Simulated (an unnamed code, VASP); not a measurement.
# TaTeS: VASP beside the unnamed code, part 2 of 2

Aim: how closely do two programs agree when they are given the same cell, functional and k mesh? The cell is invented: As first built, before any earlier steps moved the atoms (in the runner's words): it takes the TaSeS structure with some of its atoms replaced by other elements, volume scaled by an estimate. It may not be a known or stable phase. The cell is taken from a series of VASP runs on this material, whose earlier steps may have relaxed, scaled or displaced it; both programs get it as it stands. Other levels of theory on this material are compared in a session of their own. Valence electrons are named where the data sets of a main pair hold unlike numbers.

VASP 6.6.1 and the unnamed code.

So far: The structure; the unnamed code: band structure, BLYP; VASP: band structure, BLYP.

**3. VASP: band structure, BLYP (continued)**

Level of this step: BLYP; plane waves and PAW (Ta_pv, Te, S); invented cell (VASP).

Numbers of over 12 decimals in the logs are rounded to 6 here.

From OUTCAR (step 3):

```text
ion  position               nearest neighbor table
   1  0.000  0.000  0.022-   3 2.51   3 2.51   3 2.51   2 2.87   2 2.87   2 2.87
   2  0.667  0.333  0.800-   1 2.87   1 2.87   1 2.87
   3  0.333  0.667  0.178-   1 2.51   1 2.51   1 2.51

  LATTYP: Found a hexagonal cell.
 ALAT       =     3.6553896735
 C/A-ratio  =     2.3915085659

 Subroutine GETGRP returns: Found  6 space group operations
 (whereof  6 operations were pure point group operations)

The static configuration has the point symmetry C_3v.

 Found     25 irreducible k-points:

   k-points           NKPTS =     25   k-points in BZ     NKDIM =     25   number of bands    NBANDS=     24

   dimension x,y,z NGX =    24 NGY =   24 NGZ =   60
   dimension x,y,z NGXF=    48 NGYF=   48 NGZF=  120

   ENCUT  =  400.0 eV  29.40 Ry    5.42 a.u.   5.96  5.96 14.26*2*pi/ulx,y,z

   NELECT =      23.0000    total number of electrons

 k-points in reciprocal lattice and weights: Automatic mesh
   0.00000000  0.00000000  0.00000000       0.005
   0.12500000  0.00000000  0.00000000       0.031
   0.25000000  0.00000000  0.00000000       0.031
   0.37500000  0.00000000  0.00000000       0.031
   0.50000000  0.00000000  0.00000000       0.016
   0.12500000  0.12500000  0.00000000       0.031
   0.25000000  0.12500000  0.00000000       0.062
   0.37500000  0.12500000  0.00000000       0.062
   0.25000000  0.25000000  0.00000000       0.031
[...]
0.25000000  0.25000000  0.33333333       0.062
   0.37500000  0.25000000  0.33333333       0.062

 average (electrostatic) potential at core
       1 -41.0054       2 -91.5140       3 -88.6921

 E-fermi :   3.2778

 k-point     1 :       0.0000    0.0000    0.0000
  band No.  band energies     occupation
    ...
      7      -0.4768      2.00000
      8      -0.4768      2.00000
      9       0.8068      2.00000
     10       3.2438      1.32754
     11       3.2438      1.32753
     12       3.4834      0.03217
     13       3.4834      0.03217
     14       3.8093      0.00005
     15       6.5324      0.00000
     16       6.9509      0.00000
    ...

 k-point     2 :       0.1250    0.0000    0.0000
  band No.  band energies     occupation
    ...
      7      -0.8694      2.00000
      8      -0.4211      2.00000
      9       1.0980      2.00000
     10       1.9104      2.00000
     11       2.5677      2.00000
     12       3.3677      0.28422
     13       4.1648      0.00000
     14       4.2997      0.00000
     15       6.2628      0.00000
     16       6.8058      0.00000
    ...

 k-point     3 :       0.2500    0.0000    0.0000
  band No.  band energies     occupation
    ...
      8      -0.3480      2.00000
      9       0.0345      2.00000
     10       1.2906      2.00000
     11       2.0881      2.00000
     12       2.9739      1.99542
     13       4.4629      0.00000
     14       4.5985      0.00000
     15       6.3152      0.00000
     16       6.7735      0.00000
     17       8.0268      0.00000
    ...

  Total        0.0018295      0.0018295      0.0371794      0.0000000      0.0000000      0.0000000
  in kB        0.0289766      0.0289766      0.5888565      0.0000000      0.0000000      0.0000000
  external PRESSURE =       0.2156033 kB  Pullay stress =       0.0000000 kB

  energy-cutoff  :      400.00
  volume of cell :      101.16
      direct lattice vectors                 reciprocal lattice vectors
     3.655389674  0.000000000  0.000000000     0.273568645  0.157944958  0.000000000
    -1.827694837  3.165659765  0.000000000     0.000000000  0.315889917  0.000000000
     0.000000000  0.000000000  8.741895716     0.000000000  0.000000000  0.114391664

 POSITION                                       TOTAL-FORCE (eV/Angst)
 -----------------------------------------------------------------------------------
      0.00000      0.00000      0.19113        -0.000000      0.000000      0.002659
      1.82769      1.05522      6.99532         0.000000      0.000000     -0.006613
     -0.00000      2.11044      1.55545         0.000000      0.000000      0.003955
 -----------------------------------------------------------------------------------
    total drift:                                0.000004     -0.000000     -0.000932

  FREE ENERGIE OF THE ION-ELECTRON SYSTEM (eV)
  ---------------------------------------------------
  free  energy   TOTEN  =       -18.5165547085 eV

  energy  without entropy=      -18.4866850043  energy(sigma->0) =      -18.50161986

 total charge
# of ion       s       p       d       tot
------------------------------------------
    1        0.280   6.139   2.258   8.678
    2        1.400   2.001   0.046   3.447
    3        1.353   2.383   0.000   3.736
--------------------------------------------------
tot          3.034  10.523   2.304  15.861

[... 3 further parts left out ...]
```

Spin-orbit coupling is off here; with elements this heavy it splits and shifts levels by tenths of an eV or more.

**4. Comparison**

Known differences besides the potentials themselves: the data sets hold 35 valence electrons in the unnamed code (on its default PAW (the set named soft_2) files) and 23 in VASP; the cutoff is 420 eV in the unnamed code and 400 eV in VASP; the unnamed code makes its cores anew for this functional, VASP keeps those of its PBE data sets; VASP leaves aspherical gradient terms in its spheres out (LASPH is not set), the unnamed code keeps them; VASP's log shows a relativistic correction to its local exchange, the unnamed code's none. Total energies have different zeros and are not compared.

The two programs side by side:

```tsv
quantity	unnamed code	VASP	difference
pressure (GPa)	-0.20	0.02	-0.22
```

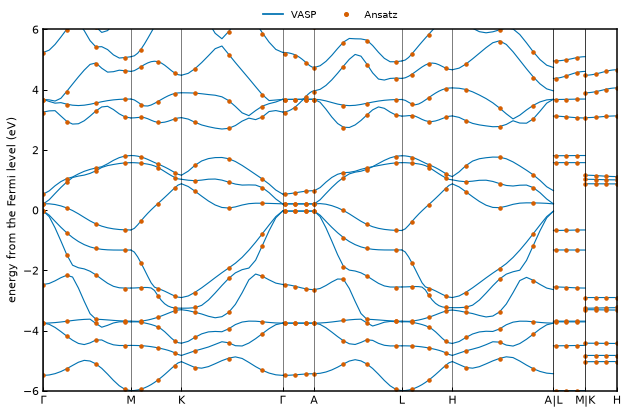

Bands from VASP (lines) and levels from the unnamed code (dots). Dots without a line are higher empty bands that the VASP plot leaves out.

At this near-relaxed geometry the largest component of a force difference is 73 meV/Å. Levels from 3 eV below to 2 eV above the Fermi level differ by 8 meV r.m.s. and 15 meV at most; each VASP level is matched to the nearest of the unnamed code, which flatters the figure a little.

**5. What the set-up changes**

Further runs change the set-up of one program: the unnamed code's method, potentials or start, or VASP's data sets, cutoff or form of LDA. The table gives the unnamed code less VASP for each quantity, since a change that brings one quantity closer may part another.

```tsv
run	r.m.s. force difference (meV/Å)	pressure (GPa)
as above	30	-0.22
The unnamed code's larger PAW set (cutoff 640 eV)	26	-0.18
norm-conserving potentials (cutoff 1120 eV)	32	-0.18
```

Wall times of the further runs, in the table's order: the unnamed code 25 s and the unnamed code 43 s, on 2 threads of Arm Neoverse N1, shared host.

**6. What came out**

| Quantity | Value |
| --- | --- |
| r.m.s. force difference (band structure, BLYP) | 30 meV/Å |

The r.m.s. force difference is 30 meV/Å (band structure, BLYP), beyond the 12 meV/Å picked in this series as the mark of a large difference. The data sets hold unlike numbers of valence electrons (35 in the unnamed code and 23 in VASP), so part of the differences comes from the potentials. For band structure, BLYP, no further run moves any of the tabulated differences by more than a quarter of its size. 9 further runs of this series are not shown here. How closely two codes agree says nothing of how well the functional describes the real material.

[Lines on the potential files, build, host, timing and source positions are cut from VASP's logs without a mark.]

[Logs are printed without paths, hosts, clocks, repeated set-up lines and the standing remarks that a program may print on its own settings, such as how far it seeks lower states.]

[Hosts, paths, dates, database ids (printed as entryN), source tags and the programs' standing remarks are cut or masked in the printed files.]
